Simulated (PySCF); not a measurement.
# CS (carbon monosulfide) at r2SCAN/STO-3G

What is the vertical singlet–triplet gap of CS (carbon monosulfide) at r2SCAN/STO-3G? 

The results are computed with PySCF 2.14.0.

**Measured values to compare with.**

NIST CCCBDB quotes, for the gas: dipole moment 1.98 D.

How close the calculation comes is told at the end.

## Step 1: The system as given

CS has 2 atoms, charge 0, and is taken as a singlet. SMILES: `[C-]#[S+]`. The bond length is the measured one.

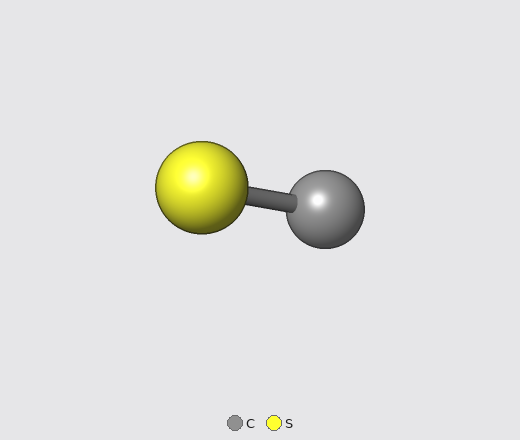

The structure, seen from a chosen angle (carbon grey, sulfur yellow).

## Step 2: The energy at r2SCAN/STO-3G

input.xyz reads:

```xyz
2

C      0.000000     0.000000     0.000000
S      0.000000     0.000000     1.534941
```

run.py reads:

```python
# carbon monosulfide
from pyscf import gto, dft

mol = gto.M(
    atom='input.xyz',
    basis='sto-3g',
    max_memory=1860,
    verbose=3,
)

ks = dft.RKS(mol)
ks.xc = 'r2scan'
ks.conv_tol = 1e-10
ks.grids.level = 5
ks.kernel()
if not ks.converged:
    ks = ks.newton().run(ks.mo_coeff, ks.mo_occ)

e_tot = ks.e_tot
print(f'total energy: {e_tot:.8f} hartree')
```

Run with:

```
OMP_NUM_THREADS=1 python run.py
```

Log:

```text
converged SCF energy = -431.285100114317
total energy: -431.28510011 hartree
```

Wall time 1.5 s (1 thread of Arm Neoverse V1, shared host); peak memory 0.16 GiB.

## Step 3: The triplet at the same level

input.xyz, as its differences from that of step 2:

```diff
@@ -1,3 +1,3 @@
 2
-
+CS
 C      0.000000     0.000000     0.000000
```

calc.py reads:

```python
from pyscf import gto, dft

molecule = gto.M(
    atom='input.xyz',
    max_memory=1860,
    spin=2,
    basis='sto-3g',
    charge=0,
    verbose=4,
)

mf = dft.UKS(molecule, xc='r2scan')
mf.conv_tol = 1e-10
mf.grids.level = 5
mf.kernel()
if not mf.converged:
    mf = mf.newton().run(mf.mo_coeff, mf.mo_occ)

energy = mf.e_tot
print('E(%s) = %.9f' % ('R2SCAN', energy))
```

Run with:

```
OMP_NUM_THREADS=1 python calc.py
```

Log:

```text
PySCF version 2.14.0

[INPUT] num. atoms = 2
[INPUT] num. electrons = 22
[INPUT] charge = 0
[INPUT] spin (= nelec alpha-beta = 2S) = 2
[INPUT] symmetry False subgroup None
[INPUT] Mole.unit = angstrom
[INPUT] Symbol           X                Y                Z      unit          X                Y                Z       unit  Magmom
[INPUT]  1 C      0.000000000000   0.000000000000   0.000000000000 AA    0.000000000000   0.000000000000   0.000000000000 Bohr   0.0
[INPUT]  2 S      0.000000000000   0.000000000000   1.534941000000 AA    0.000000000000   0.000000000000   2.900618107366 Bohr   0.0

nuclear repulsion = 33.0963940948349
number of shells = 8
number of NR pGTOs = 42
number of NR cGTOs = 14
basis = sto-3g
ecp = {}

******** <class 'pyscf.dft.uks.UKS'> ********
method = UKS
initial guess = minao
damping factor = 0
level_shift factor = 0
DIIS = <class 'pyscf.scf.diis.CDIIS'>
diis_start_cycle = 1
diis_space = 8
diis_damp = 0
SCF conv_tol = 1e-10
SCF conv_tol_grad = None
SCF max_cycles = 50
direct_scf = True
direct_scf_tol = 1e-13
number electrons alpha = 12  beta = 10
XC library pyscf.dft.libxc version 7.0.0
    S. Lehtola, C. Steigemann, M. J.T. Oliveira, and M. A.L. Marques.,  SoftwareX 7, 1–5 (2018)
XC functionals = r2scan
    J. W. Furness, A. D. Kaplan, J. Ning, J. P. Perdew, and J. Sun.,  J. Phys. Chem. Lett. 11, 8208-8215 (2020)
    J. W. Furness, A. D. Kaplan, J. Ning, J. P. Perdew, and J. Sun.,  J. Phys. Chem. Lett. 11, 9248-9248 (2020)
    J. W. Furness, A. D. Kaplan, J. Ning, J. P. Perdew, and J. Sun.,  J. Phys. Chem. Lett. 11, 8208-8215 (2020)
    J. W. Furness, A. D. Kaplan, J. Ning, J. P. Perdew, and J. Sun.,  J. Phys. Chem. Lett. 11, 9248-9248 (2020)
radial grids:
    Treutler-Ahlrichs [JCP 102, 346 (1995); DOI:10.1063/1.469408] (M4) radial grids

becke partition: Becke, JCP 88, 2547 (1988); DOI:10.1063/1.454033
pruning grids: <function nwchem_prune>
grids dens level: 5
symmetrized grids: False
atomic radii adjust function: <function treutler_atomic_radii_adjust>
small_rho_cutoff = 0
Set gradient conv threshold to 1e-05
tot grids = 86032
init E= -431.215334480972

[... the frontier-level lines of each cycle are left out ...]



cycle= 1 E= -431.146413507908  delta_E= 0.0689  |g|= 0.0575  |ddm|= 1.83


cycle= 2 E= -431.152651341233  delta_E= -0.00624  |g|= 0.0517  |ddm|= 0.257


cycle= 3 E= -431.152476664149  delta_E= 0.000175  |g|= 0.0601  |ddm|= 0.159


cycle= 4 E= -431.155713517997  delta_E= -0.00324  |g|= 0.00742  |ddm|= 0.107


cycle= 5 E= -431.156011724426  delta_E= -0.000298  |g|= 0.00308  |ddm|= 0.0546


cycle= 6 E= -431.156077247656  delta_E= -6.55e-05  |g|= 0.000368  |ddm|= 0.0396


cycle= 7 E= -431.156077384635  delta_E= -1.37e-07  |g|= 6.02e-05  |ddm|= 0.000861


cycle= 8 E= -431.156077389525  delta_E= -4.89e-09  |g|= 7.5e-06  |ddm|= 0.000368


cycle= 9 E= -431.156077390389  delta_E= -8.65e-10  |g|= 3.11e-06  |ddm|= 0.000327


cycle= 10 E= -431.15607739108  delta_E= -6.91e-10  |g|= 2.91e-06  |ddm|= 0.000285


cycle= 11 E= -431.156077391918  delta_E= -8.39e-10  |g|= 2.91e-06  |ddm|= 0.000348


cycle= 12 E= -431.156077392829  delta_E= -9.1e-10  |g|= 2.9e-06  |ddm|= 0.000378


cycle= 13 E= -431.156077394245  delta_E= -1.42e-09  |g|= 2.89e-06  |ddm|= 0.000591


cycle= 14 E= -431.156077396772  delta_E= -2.53e-09  |g|= 2.87e-06  |ddm|= 0.00106


cycle= 15 E= -431.156077397814  delta_E= -1.04e-09  |g|= 2.86e-06  |ddm|= 0.00044


cycle= 16 E= -431.156077396726  delta_E= 1.09e-09  |g|= 2.87e-06  |ddm|= 0.00046


cycle= 17 E= -431.156077485238  delta_E= -8.85e-08  |g|= 1.73e-05  |ddm|= 0.0499


cycle= 18 E= -431.156077495131  delta_E= -9.89e-09  |g|= 2.32e-05  |ddm|= 0.0111


cycle= 19 E= -431.156077402708  delta_E= 9.24e-08  |g|= 2.84e-06  |ddm|= 0.0584


cycle= 20 E= -431.156077481065  delta_E= -7.84e-08  |g|= 1.59e-05  |ddm|= 0.0437


cycle= 21 E= -431.156077463612  delta_E= 1.75e-08  |g|= 5.14e-06  |ddm|= 0.0127


cycle= 22 E= -431.156077501398  delta_E= -3.78e-08  |g|= 3.94e-06  |ddm|= 0.0372


cycle= 23 E= -431.156077503839  delta_E= -2.44e-09  |g|= 7.25e-06  |ddm|= 0.0125


cycle= 24 E= -431.156077503889  delta_E= -4.96e-11  |g|= 3.83e-06  |ddm|= 0.000353


Extra cycle  E= -431.156077503805  delta_E= 8.38e-11  |g|= 1.15e-05  |ddm|= 2.24e-05
converged SCF energy = -431.156077503805  <S^2> = 2.0461709  2S+1 = 3.0306243
E(R2SCAN) = -431.156077504
```

It took 5.7 s on 1 thread of Arm Neoverse V1, shared host; peak memory 0.18 GiB.

## Step 4: Summary of results

At r2SCAN/STO-3G:

| quantity | value |
| --- | --- |
| singlet: total energy | -431.28510 Eh |
| singlet: dipole moment | 1.54 D |
| singlet: HOMO energy | -4.00 eV |
| singlet: LUMO energy | 1.05 eV |
| singlet: HOMO–LUMO gap | 5.05 eV |
| triplet: total energy | -431.15608 Eh |
| triplet: dipole moment | 0.10 D |
| triplet: HOMO energy (highest over α and β) | 0.01 eV |
| triplet: ⟨S²⟩ | 2.046 |
| vertical energy of the triplet above the singlet | 3.511 eV |

In words: At this shape the triplet lies 3.51 eV (339 kJ/mol) above the singlet. At r2SCAN/STO-3G: Experiment gives 1.98 D for the dipole moment (NIST CCCBDB), so the computed value is 0.44 D (22 %) too low.
